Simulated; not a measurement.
# The substitutional impurity S_F in LiF (Fm-3m) at charge +1

One charge state (+1) of a substitutional impurity in LiF (Fm-3m), run in a cell of 54 host atoms with 1 F taken out and 1 S put in.

Calculated with an electronic-structure code; plane-wave PAW DFT, PBEsol; relaxation and single points of a defect supercell at fixed charge in a uniform background.

## Step 1: The structure

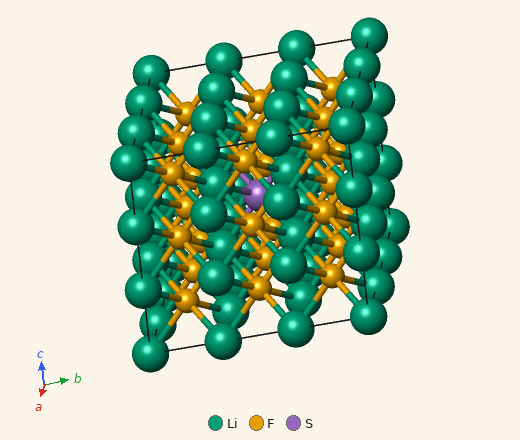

The starting structure, seen slightly off an axis (lithium teal, fluorine orange, sulfur purple). Bonds to atoms that aren't drawn are left out. Some periodic images of atoms are drawn too.

The cell holds 54 atoms: 27 Li, 26 F and 1 S. Its edges and angles: a = 8.499 Å, b = 8.499 Å, c = 8.499 Å, α = 60.0°, β = 60.0°, γ = 60.0°. It derives from LiF (space group Fm-3m). Nearest the centre at fractional (0.500, 0.500, 0.500): S28 at 0.00 Å, Li29 at 2.00 Å, Li35 at 2.00 Å, Li51 at 2.00 Å, Li47 at 2.00 Å, Li45 at 2.00 Å, Li33 at 2.00 Å, F12 at 2.83 Å. The cell carries charge +1.

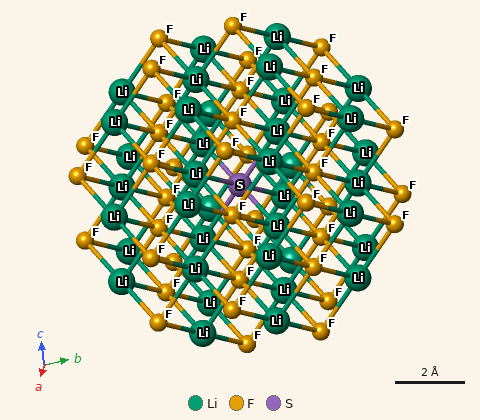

The atoms within 5 Å of the centre.

Known beforehand: the electronic dielectric constant, 2.09, and the static one, 9.46, from a response run on this crystal (DFPT, PBEsol) at that run's own cell.

The cell's shortest repeat is 8.5 Å.

## Step 2: Geometry, PBEsol

Each atom starts 0.05 Å or so off its site in a random direction: a symmetric start keeps its symmetry, and would miss off-centre moves and Jahn–Teller distortions. Forces are taken at one point at (¼, ¼, ¼). The cell holds 1 electron fewer than the neutral one, with a uniform background that keeps it neutral on the whole.

A first try with fixed occupations did not converge (80 cycles in all, 17 s). This run has a Fermi–Dirac width of 0.01 eV.

The input, qp1.relax_smeared/input.yaml:

```yaml
crystal:
  lattice:
    - [0.0, 6.00988155, 6.00988155]
    - [6.00988155, 0.0, 6.00988155]
    - [6.00988155, 6.00988155, 0.0]
  atoms:
    - { symbol: Li, position: [0.0, 0.0, 0.0] }
    - { symbol: F, position: [0.16666667, 0.16666667, 0.16666667] }
    - { symbol: Li, position: [0.0, 0.0, 0.33333333] }
    - { symbol: F, position: [0.16666667, 0.16666667, 0.5] }
    - { symbol: Li, position: [0.0, 0.0, 0.66666667] }
    - { symbol: F, position: [0.16666667, 0.16666667, 0.83333333] }
    - { symbol: Li, position: [0.0, 0.33333333, 0.0] }
    - { symbol: F, position: [0.16666667, 0.5, 0.16666667] }
    - { symbol: Li, position: [0.0, 0.33333333, 0.33333333] }
    - { symbol: F, position: [0.16666667, 0.5, 0.5] }
    - { symbol: Li, position: [0.0, 0.33333333, 0.66666667] }
    - { symbol: F, position: [0.16666667, 0.5, 0.83333333] }
    - { symbol: Li, position: [0.0, 0.66666667, 0.0] }
    - { symbol: F, position: [0.16666667, 0.83333333, 0.16666667] }
    - { symbol: Li, position: [0.0, 0.66666667, 0.33333333] }
    - { symbol: F, position: [0.16666667, 0.83333333, 0.5] }
    - { symbol: Li, position: [0.0, 0.66666667, 0.66666667] }
    - { symbol: F, position: [0.16666667, 0.83333333, 0.83333333] }
    - { symbol: Li, position: [0.33333333, 0.0, 0.0] }
    - { symbol: F, position: [0.5, 0.16666667, 0.16666667] }
    - { symbol: Li, position: [0.33333333, 0.0, 0.33333333] }
    - { symbol: F, position: [0.5, 0.16666667, 0.5] }
    - { symbol: Li, position: [0.33333333, 0.0, 0.66666667] }
    - { symbol: F, position: [0.5, 0.16666667, 0.83333333] }
    - { symbol: Li, position: [0.33333333, 0.33333333, 0.0] }
    - { symbol: F, position: [0.5, 0.5, 0.16666667] }
    - { symbol: Li, position: [0.33333333, 0.33333333, 0.33333333] }
    - { symbol: S, position: [0.5, 0.5, 0.5] }
    - { symbol: Li, position: [0.33333333, 0.33333333, 0.66666667] }
    - { symbol: F, position: [0.5, 0.5, 0.83333333] }
    - { symbol: Li, position: [0.33333333, 0.66666667, 0.0] }
    - { symbol: F, position: [0.5, 0.83333333, 0.16666667] }
    - { symbol: Li, position: [0.33333333, 0.66666667, 0.33333333] }
    - { symbol: F, position: [0.5, 0.83333333, 0.5] }
    - { symbol: Li, position: [0.33333333, 0.66666667, 0.66666667] }
    - { symbol: F, position: [0.5, 0.83333333, 0.83333333] }
    - { symbol: Li, position: [0.66666667, 0.0, 0.0] }
    - { symbol: F, position: [0.83333333, 0.16666667, 0.16666667] }
    - { symbol: Li, position: [0.66666667, 0.0, 0.33333333] }
    - { symbol: F, position: [0.83333333, 0.16666667, 0.5] }
    - { symbol: Li, position: [0.66666667, 0.0, 0.66666667] }
    - { symbol: F, position: [0.83333333, 0.16666667, 0.83333333] }
    - { symbol: Li, position: [0.66666667, 0.33333333, 0.0] }
    - { symbol: F, position: [0.83333333, 0.5, 0.16666667] }
    - { symbol: Li, position: [0.66666667, 0.33333333, 0.33333333] }
    - { symbol: F, position: [0.83333333, 0.5, 0.5] }
    - { symbol: Li, position: [0.66666667, 0.33333333, 0.66666667] }
    - { symbol: F, position: [0.83333333, 0.5, 0.83333333] }
    - { symbol: Li, position: [0.66666667, 0.66666667, 0.0] }
    - { symbol: F, position: [0.83333333, 0.83333333, 0.16666667] }
    - { symbol: Li, position: [0.66666667, 0.66666667, 0.33333333] }
    - { symbol: F, position: [0.83333333, 0.83333333, 0.5] }
    - { symbol: Li, position: [0.66666667, 0.66666667, 0.66666667] }
    - { symbol: F, position: [0.83333333, 0.83333333, 0.83333333] }
  host:
    repeats: [3, 3, 3]
    atoms:
      - { symbol: Li, position: [0.0, 0.0, 0.0] }
      - { symbol: F, position: [0.5, 0.5, 0.5] }
total_charge: 1
basis:
  ecutwfc: 420
  xc_grid: 2
hamiltonian:
  xc: pbesol
  pseudopotentials: { kind: paw, paw: { folder: soft_1 }, xc_functional: pbe }
kpoints:
  mp_grid: { grid: [1, 1, 1], shift: [0.25, 0.25, 0.25] }
scf:
  occupations: { method: fermi_dirac, width: 0.01 }
  max_iter: 80
output:
  forces: true
  charged_corrections:
    epsilon: 2.09
    static_epsilon: 9.46
    defect_position: [0.5, 0.5, 0.5]
relax:
  f_tol: 0.02
  max_steps: 80
  random_displacement: { amplitude: 0.05, seed: 8873 }
checkpoint:
  write: "../qp1.relax_smeared.run"
  compress: false
  write_wavefunctions: true
  write_every: 100000
```

On the command line:

```
dft run input.yaml --threads 4 --pin off --max-ram 7536MiB --backend cpu --events-out ev --progress --plain --runs-dir out
```

Numbers of over 12 decimals in the logs are rounded to 6 here.

Output:

```text
[... repeated set-up lines and file paths are left out, and long positions are rounded to six places ...]
Engine: dft, aarch64-unknown-linux-gnu
Pseudopotentials: kind: paw
Pseudopotential: Li, paw, valence charge 3, recommended cutoff 420 eV (normal), soft_1/Li.paw
Pseudopotential: F, paw, valence charge 7, recommended cutoff 420 eV (normal), soft_1/F.paw
Pseudopotential: S, paw, valence charge 6, recommended cutoff 420 eV (normal), soft_1/S.paw
Functional definition: PBEsol
  exchange = pbesol_x
  correlation = pbesol_c
Crystal: 54 atoms, lattice volume = 434.138 Å³
Basis set: ecut = 420 eV, 8441 PW (Γ), exchange–correlation on 120×120×120 points (8 copies of the dense FFT grid, shifted against one another)
Bands: 188, of which v1, the nominal top of the filled ones, is band 134 counted from 1 (133 counted from 0)
Symmetry: 1 space group operations
k-points: 1
Non-local potential: Li, projectors of the file, l = 0: 3, l = 1: 2, l = 2: 1
Non-local potential: F, projectors of the file, l = 0: 2, l = 1: 2, l = 2: 1
Non-local potential: S, projectors of the file, l = 0: 2, l = 1: 2, l = 2: 1
PAW form: soft (Blöchl's): semilocal exchange-correlation on the pseudo side does not see the compensation charge
PAW frozen core: F, regenerated for the run's functional, and the local potential with it (the file was generated under x = pbe(κ = 0.804, μ = 0.219515), c = pbe(β = 0.066725))
PAW frozen core: S, regenerated for the run's functional, and the local potential with it (the file was generated under x = pbe(κ = 0.804, μ = 0.219515), c = pbe(β = 0.066725))
PAW one-centre angular grid: Li, 110 points (default); XC on 64 Gauss nodes
PAW one-centre angular grid: F, 110 points (default); XC on 64 Gauss nodes
PAW one-centre angular grid: S, 110 points (default); XC on 64 Gauss nodes
Initial density: superposition of atomic densities (chi_scale 0.1, normalization cell, long waves kept (reshape's long-wave potential 0.29 eV rms))
Initial wavefunctions: pseudopotential atomic-orbital guess
Functional: x = pbesol(κ = 0.804, μ = 0.123457), c = pbesol(β = 0.046)
SCF iter   1: F=—  HF=-27260.166180 eV  |F-HF|=—  |Δ(HF+E_count)|=         —  Δρ=8.07e-2  dr2=3.70e1  ethr=3.10e-3  ⟨swp⟩=6.0  Hψ=787  notcnv=0  defer=30
preconditioner: auto → Resta (q_TF=auto, 2.518 Å⁻¹)  ε∞=2.9  [insulator: Δε(μ)=0.031 eV  Ē_g=18.754 eV  σ=0.010 eV  W_gap=0.65  n_scr=112 (ndim 8)  ℏωp=26.1 eV  f_vac=0.000  D(μ)=57.34/eV (n_scr^D=868)  ε∞_Penn≈2.9]
SCF iter   2: F=—  HF=-27256.586892 eV  |F-HF|=—  |Δ(HF+E_count)|=    3.58e0  Δρ=4.24e-2  dr2=5.05e0  ethr=3.10e-3  ⟨swp⟩=3.0  Hψ=310  notcnv=0  defer=45
SCF iter   3: F=—  HF=-27257.113293 eV  |F-HF|=—  |Δ(HF+E_count)|=   5.26e-1  Δρ=3.03e-2  dr2=2.83e0  ethr=1.88e-3  ⟨swp⟩=2.0  Hψ=225  notcnv=0  defer=45
SCF iter   4: F=—  HF=-27257.223645 eV  |F-HF|=—  |Δ(HF+E_count)|=   1.10e-1  Δρ=2.23e-2  dr2=1.59e0  ethr=1.06e-3  ⟨swp⟩=2.0  Hψ=307  notcnv=0  defer=45
SCF iter   5: F=—  HF=-27257.156894 eV  |F-HF|=—  |Δ(HF+E_count)|=   6.68e-2  Δρ=2.30e-2  dr2=1.81e0  ethr=5.92e-4  ⟨swp⟩=2.0  Hψ=232  notcnv=0  defer=45
SCF iter   6: F=—  HF=-27257.039427 eV  |F-HF|=—  |Δ(HF+E_count)|=   1.17e-1  Δρ=1.87e-2  dr2=1.27e0  ethr=5.92e-4  ⟨swp⟩=1.0  Hψ=217  notcnv=0  defer=45
SCF iter   7: F=—  HF=-27257.044399 eV  |F-HF|=—  |Δ(HF+E_count)|=   4.97e-3  Δρ=1.92e-2  dr2=1.30e0  ethr=4.73e-4  ⟨swp⟩=2.0  Hψ=145  notcnv=0  defer=45
SCF iter   8: F=—  HF=-27256.993404 eV  |F-HF|=—  |Δ(HF+E_count)|=   5.10e-2  Δρ=7.68e-3  dr2=2.05e-1  ethr=4.73e-4  ⟨swp⟩=1.0  Hψ=143  notcnv=0  defer=45
SCF iter   9: F=—  HF=-27257.017009 eV  |F-HF|=—  |Δ(HF+E_count)|=   2.36e-2  Δρ=1.58e-2  dr2=9.08e-1  ethr=7.66e-5  ⟨swp⟩=2.0  Hψ=229  notcnv=0  defer=45  recentre
SCF iter  10: F=—  HF=-27257.002168 eV  |F-HF|=—  |Δ(HF+E_count)|=   1.48e-2  Δρ=1.03e-2  dr2=3.95e-1  ethr=7.66e-5  ⟨swp⟩=1.0  Hψ=143  notcnv=0  defer=45
SCF iter  11: F=—  HF=-27256.996594 eV  |F-HF|=—  |Δ(HF+E_count)|=   5.57e-3  Δρ=9.13e-3  dr2=3.13e-1  ethr=7.66e-5  ⟨swp⟩=1.0  Hψ=143  notcnv=0  defer=45
SCF iter  12: F=—  HF=-27256.991939 eV  |F-HF|=—  |Δ(HF+E_count)|=   4.65e-3  Δρ=6.38e-3  dr2=1.52e-1  ethr=7.66e-5  ⟨swp⟩=1.0  Hψ=143  notcnv=0  defer=45
SCF iter  13: F=—  HF=-27256.989629 eV  |F-HF|=—  |Δ(HF+E_count)|=   2.31e-3  Δρ=2.92e-3  dr2=2.95e-2  ethr=5.68e-5  ⟨swp⟩=1.0  Hψ=143  notcnv=0  defer=45
SCF iter  14: F=—  HF=-27256.988904 eV  |F-HF|=—  |Δ(HF+E_count)|=   7.25e-4  Δρ=5.45e-4  dr2=1.14e-3  ethr=1.10e-5  ⟨swp⟩=1.0  Hψ=143  notcnv=0  defer=45
SCF iter  15: F=—  HF=-27256.989231 eV  |F-HF|=—  |Δ(HF+E_count)|=   3.28e-4  Δρ=3.49e-4  dr2=4.74e-4  ethr=4.27e-7  ⟨swp⟩=1.0  Hψ=188  notcnv=0  defer=45
SCF iter  16: F=—  HF=-27256.989239 eV  |F-HF|=—  |Δ(HF+E_count)|=   7.10e-6  Δρ=6.99e-4  dr2=1.89e-3  ethr=1.77e-7  ⟨swp⟩=1.0  Hψ=143  notcnv=0  defer=45  recentre
SCF iter  17: F=—  HF=-27256.989231 eV  |F-HF|=—  |Δ(HF+E_count)|=   8.07e-6  Δρ=6.48e-4  dr2=1.58e-3  ethr=1.77e-7  ⟨swp⟩=1.0  Hψ=143  notcnv=0  defer=45
SCF iter  18: F=—  HF=-27256.989205 eV  |F-HF|=—  |Δ(HF+E_count)|=   2.57e-5  Δρ=3.83e-4  dr2=5.27e-4  ethr=1.77e-7  ⟨swp⟩=1.0  Hψ=143  notcnv=0  defer=45
SCF iter  19: F=—  HF=-27256.989194 eV  |F-HF|=—  |Δ(HF+E_count)|=   1.13e-5  Δρ=1.28e-4  dr2=6.09e-5  ethr=1.77e-7  ⟨swp⟩=1.0  Hψ=143  notcnv=0  defer=45
SCF iter  20: F=—  HF=-27256.989214 eV  |F-HF|=—  |Δ(HF+E_count)|=   2.00e-5  Δρ=5.47e-4  dr2=1.11e-3  ethr=2.27e-8  ⟨swp⟩=2.0  Hψ=225  notcnv=0  defer=45  recentre
SCF iter  21: F=—  HF=-27256.989191 eV  |F-HF|=—  |Δ(HF+E_count)|=   2.27e-5  Δρ=9.39e-5  dr2=4.65e-5  ethr=2.27e-8  ⟨swp⟩=2.0  Hψ=223  notcnv=0  defer=45
SCF iter  22: F=—  HF=-27256.989189 eV  |F-HF|=—  |Δ(HF+E_count)|=   1.40e-6  Δρ=6.09e-5  dr2=1.48e-5  ethr=1.73e-8  ⟨swp⟩=1.0  Hψ=143  notcnv=0  defer=45
SCF iter  23: F=—  HF=-27256.989190 eV  |F-HF|=—  |Δ(HF+E_count)|=   1.49e-7  Δρ=1.36e-4  dr2=6.84e-5  ethr=3.73e-9  ⟨swp⟩=3.0  Hψ=409  notcnv=0  recentre
SCF iter  24: F=—  HF=-27256.989188 eV  |F-HF|=—  |Δ(HF+E_count)|=   1.68e-6  Δρ=5.87e-5  dr2=1.45e-5  ethr=5.51e-9  ⟨swp⟩=1.0  Hψ=143  notcnv=0  defer=45
SCF iter  25: F=-27256.989186 eV  HF=-27256.989188 eV  |F-HF|=1.88e-6  |Δ(HF+E_count)|=   2.63e-7  Δρ=2.43e-5  dr2=2.59e-6  ethr=3.73e-9  ⟨swp⟩=3.0  Hψ=409  notcnv=0
SCF 1 converged in 25 iterations: F = -27256.989186 eV  dr2 = 2.59e-6
  greatest PAW one-centre occupation: 1.000 electrons in one spin orbital (limit 2), on the Li atom at site 46 (counted from 0), in its partial waves of l = 0
[...]
relax step   8: F+E_penalty+E_count = -27259.56684130 eV  Δ(F+E_penalty+E_count) = -4.757e-3 eV  max|allowed force component| = 1.473e-2 eV/Å  Δτ_max = 0.0227 Å  (36 SCF iters, accepted)
relax step   9: F+E_penalty+E_count = -27259.56499286 eV  Δ(F+E_penalty+E_count) = +1.848e-3 eV  max|allowed force component| = 3.654e-2 eV/Å  Δτ_max = 0.0404 Å  (17 SCF iters, rejected (line search))
SCF iter   1: F=—  HF=-27259.605597 eV  |F-HF|=—  |Δ(HF+E_count)|=         —  Δρ=2.36e-2  dr2=2.04e0  ethr=3.25e-4  ⟨swp⟩=5.0  Hψ=393  notcnv=0  defer=40
SCF iter   2: F=—  HF=-27259.699307 eV  |F-HF|=—  |Δ(HF+E_count)|=   9.37e-2  Δρ=1.67e-2  dr2=8.64e-1  ethr=3.25e-4  ⟨swp⟩=2.0  Hψ=304  notcnv=0  defer=45
SCF iter   3: F=—  HF=-27259.714930 eV  |F-HF|=—  |Δ(HF+E_count)|=   1.56e-2  Δρ=2.17e-2  dr2=1.53e0  ethr=3.22e-4  ⟨swp⟩=2.0  Hψ=229  notcnv=0  defer=45
SCF iter   4: F=—  HF=-27259.619988 eV  |F-HF|=—  |Δ(HF+E_count)|=   9.49e-2  Δρ=1.10e-2  dr2=3.80e-1  ethr=3.22e-4  ⟨swp⟩=1.0  Hψ=143  notcnv=0  defer=45
SCF iter   5: F=—  HF=-27259.610605 eV  |F-HF|=—  |Δ(HF+E_count)|=   9.38e-3  Δρ=1.56e-2  dr2=8.18e-1  ethr=1.42e-4  ⟨swp⟩=2.0  Hψ=144  notcnv=0  defer=45
SCF iter   6: F=—  HF=-27259.580994 eV  |F-HF|=—  |Δ(HF+E_count)|=   2.96e-2  Δρ=1.00e-2  dr2=3.38e-1  ethr=1.42e-4  ⟨swp⟩=1.0  Hψ=217  notcnv=0  defer=45
SCF iter   7: F=—  HF=-27259.570433 eV  |F-HF|=—  |Δ(HF+E_count)|=   1.06e-2  Δρ=4.38e-3  dr2=6.50e-2  ethr=1.26e-4  ⟨swp⟩=1.0  Hψ=143  notcnv=0  defer=45
SCF iter   8: F=—  HF=-27259.569340 eV  |F-HF|=—  |Δ(HF+E_count)|=   1.09e-3  Δρ=4.13e-3  dr2=5.84e-2  ethr=2.42e-5  ⟨swp⟩=1.0  Hψ=143  notcnv=0  defer=45
SCF iter   9: F=—  HF=-27259.568380 eV  |F-HF|=—  |Δ(HF+E_count)|=   9.60e-4  Δρ=1.20e-3  dr2=4.65e-3  ethr=2.18e-5  ⟨swp⟩=1.0  Hψ=143  notcnv=0  defer=45
SCF iter  10: F=—  HF=-27259.568175 eV  |F-HF|=—  |Δ(HF+E_count)|=   2.05e-4  Δρ=4.34e-4  dr2=5.87e-4  ethr=1.73e-6  ⟨swp⟩=1.0  Hψ=143  notcnv=0  defer=45
SCF iter  11: F=—  HF=-27259.568442 eV  |F-HF|=—  |Δ(HF+E_count)|=   2.67e-4  Δρ=1.09e-3  dr2=4.07e-3  ethr=2.19e-7  ⟨swp⟩=2.0  Hψ=225  notcnv=0  defer=45  recentre
SCF iter  12: F=—  HF=-27259.568151 eV  |F-HF|=—  |Δ(HF+E_count)|=   2.91e-4  Δρ=2.56e-4  dr2=1.99e-4  ethr=2.19e-7  ⟨swp⟩=2.0  Hψ=225  notcnv=0  defer=45
SCF iter  13: F=—  HF=-27259.568183 eV  |F-HF|=—  |Δ(HF+E_count)|=   3.12e-5  Δρ=3.55e-4  dr2=4.17e-4  ethr=7.41e-8  ⟨swp⟩=2.0  Hψ=144  notcnv=0  defer=45
SCF iter  14: F=—  HF=-27259.568154 eV  |F-HF|=—  |Δ(HF+E_count)|=   2.87e-5  Δρ=9.29e-5  dr2=3.24e-5  ethr=7.41e-8  ⟨swp⟩=2.0  Hψ=144  notcnv=0  defer=45
SCF iter  15: F=—  HF=-27259.568411 eV  |F-HF|=—  |Δ(HF+E_count)|=   2.57e-4  Δρ=3.45e-5  dr2=4.76e-6  ethr=1.21e-8  ⟨swp⟩=2.0  Hψ=223  notcnv=0  defer=45
SCF iter  16: F=—  HF=-27259.568411 eV  |F-HF|=—  |Δ(HF+E_count)|=   9.51e-8  Δρ=3.67e-5  dr2=4.51e-6  ethr=1.77e-9  ⟨swp⟩=2.0  Hψ=145  notcnv=0  defer=45
SCF iter  17: F=—  HF=-27259.568411 eV  |F-HF|=—  |Δ(HF+E_count)|=   2.97e-7  Δρ=1.51e-5  dr2=9.80e-7  ethr=1.68e-9  ⟨swp⟩=2.0  Hψ=144  notcnv=0  defer=45
SCF iter  18: F=—  HF=-27259.568411 eV  |F-HF|=—  |Δ(HF+E_count)|=   2.60e-8  Δρ=7.57e-6  dr2=2.26e-7  ethr=3.66e-10  ⟨swp⟩=1.0  Hψ=143  notcnv=0  defer=45
SCF iter  19: F=—  HF=-27259.568411 eV  |F-HF|=—  |Δ(HF+E_count)|=   8.79e-9  Δρ=7.92e-6  dr2=2.49e-7  ethr=3.73e-11  ⟨swp⟩=4.0  Hψ=489  notcnv=0
SCF iter  20: F=-27259.568411 eV  HF=-27259.568411 eV  |F-HF|=2.86e-8  |Δ(HF+E_count)|=   4.05e-9  Δρ=3.19e-6  dr2=4.05e-8  ethr=3.73e-11  ⟨swp⟩=2.0  Hψ=415  notcnv=0
SCF 10 converged in 20 iterations: F = -27259.568411 eV  dr2 = 4.05e-8
relax step  10: F+E_penalty+E_count = -27259.56841061 eV  Δ(F+E_penalty+E_count) = -1.569e-3 eV  max|allowed force component| = 6.334e-3 eV/Å  Δτ_max = 0.0124 Å  (20 SCF iters, accepted)
NSCF: frozen V_eff on 1 k-points
the band table was solved once a step of the walk had ended and its energy, with any forces and stress, was formed, with the checks that follow a solve (856 applications of the Hamiltonian). They found nothing against the state; [...]
SCF converged after 20 iterations
Free energy (F): -27259.568411 eV
Harris-Foulkes:  -27259.568411 eV  (|F-HF|=2.86e-8)
Internal energy: -27259.538387 eV  (E = F + TS)
E sigma→0 (E₀):  -27259.553399 eV
Entropy (-TS):   -0.030023 eV (-0.556 meV/atom)
Fermi energy:    3.038586 eV
--- Per-component energies (eV) ---
  E_band       = -3040.604940
  E_kinetic    = 5726.799911
  E_local      = -17077.437850  (includes V_loc(G=0)·N_el)
  E_nonlocal   = 1788.121077
  E_hartree    = 5919.912911
  E_xc         = -2322.243064
  E_vxc        = -2968.945296  (∫ρ·V_xc dr)
  E_paw        = -6357.646757  (= ΣΔE_a)
  E_vpaw       = -2348.995305  (= ΣTr[D̂ρ^β])
  E_aug_tail   = 0.025817  (compensation charges beyond the density's cutoff)
  E_ewald      = -14938.235891
  E_core_change = 1.165459  (= ΣΔE_core)
  E_smearing   = -0.030023  (= −TS)
  E_closure    = 0.000000  (closes the sum)
  E_deformation_potential = 16.108096  (in the stress; not in F)
  Σ components = -27259.568411   (vs F -27259.568411, Δ=0.00e0)
--- Forces (eV/Å), atoms counted from 1 ---
  atom   1  Li    -0.00052704     0.00017026    -0.00032418
  atom   2  F      0.00015590    -0.00099102     0.00078992
  [... 7 atoms left out ...]
  atom  10  F      0.00434037    -0.00498852    -0.00490501
  [... 13 atoms left out ...]
  atom  24  F      0.00046287    -0.00609961     0.00568765
  [... 3 atoms left out ...]
  atom  28  S      0.00042284    -0.00064514     0.00019989
  atom  29  Li    -0.00514833    -0.00549626     0.00192953
  [... 2 atoms left out ...]
  atom  32  F     -0.00159254     0.00617409    -0.00529416
  atom  33  Li    -0.00569646     0.00166610    -0.00557309
  [... 1 atom left out ...]
  atom  35  Li    -0.00158413     0.00594876     0.00611682
  [... 9 atoms left out ...]
  atom  45  Li     0.00247200    -0.00529546    -0.00574363
  [... 1 atom left out ...]
  atom  47  Li     0.00633372    -0.00156793     0.00603459
  [... 3 atoms left out ...]
  atom  51  Li     0.00524768     0.00615264    -0.00172420
  [... 3 atoms left out ...]
  max |Σ_I F_I| component: 2.18e-6 eV/Å
--- Charged-cell corrections in eV (Makov–Payne, q = +1.000 e, ε = 9.460) ---
  F (periodic)     = -27259.568411  (uncorrected; the corrections below are reported, never added to it)
  E_corr1          = +0.290309  (monopole, q²α_M/2εL)
  F Makov-Payne    = -27259.278101  (F + E_corr1; no measured alignment; for a localised charge, not one spread in a band: unchecked)
  no potential alignment in this run, which stands beside a crystal: run the host's input off dft write-host-input, and read the two finished runs by dft place-levels (neither reads a slab, a wire or a sheet, whose cell leaves a vacuum)
--- Band table (eV) ---
  k-point 0: bands = ["-38.9092", "-38.9004", "-38.8941", "-38.8940", [... 180 left out ...] "18.4176", "18.5250", "18.6965", "18.7218"]
--- Relaxed structure (10 steps of the walk, 7 accepted, 0 SCFs on fresh bases) ---
  F+E_penalty+E_count = -27259.56841061 eV   max|allowed force component| = 6.334e-3 eV/Å
  atoms:
    - { symbol: Li, position: [0.000294, -0.000382, -0.000434] }
    - { symbol: F, position: [0.166105, 0.165402, 0.165329] }
    [... 7 atoms left out ...]
    - { symbol: F, position: [0.161559, 0.498219, 0.498163] }
    [... 13 atoms left out ...]
    - { symbol: F, position: [0.500325, 0.169768, 0.829367] }
    [... 3 atoms left out ...]
    - { symbol: S, position: [0.500336, 0.499562, 0.499578] }
    - { symbol: Li, position: [0.310894, 0.310203, 0.677322] }
    [... 2 atoms left out ...]
    - { symbol: F, position: [0.500250, 0.829464, 0.169779] }
    - { symbol: Li, position: [0.310825, 0.677515, 0.310248] }
    [... 1 atom left out ...]
    - { symbol: Li, position: [0.322382, 0.689067, 0.688900] }
    [... 9 atoms left out ...]
    - { symbol: Li, position: [0.678162, 0.310172, 0.310179] }
    [... 1 atom left out ...]
    - { symbol: Li, position: [0.689803, 0.321685, 0.688884] }
    [... 3 atoms left out ...]
    - { symbol: Li, position: [0.689648, 0.689063, 0.321769] }
    [... 3 atoms left out ...]
```

It took 73 s on 4 threads of Arm Neoverse V1, shared host; peak memory 0.78 GiB; 4.5 min of CPU time.

(Continued in part 2 of 2.)

[Logs are printed without paths, hosts, clocks, repeated set-up lines and the standing remarks that a program may print on its own settings, such as how far it seeks lower states.]

[Hosts, paths, dates, database ids (printed as entryN), source tags and the programs' standing remarks are cut or masked in the printed files.]

[A defect's name tells the site on which it was built; relaxed atoms can leave that site.]

[For some hosts the program warned that the k-mesh of the response run may be too coarse for force constants and the static dielectric constant; such warnings are not shown here.]
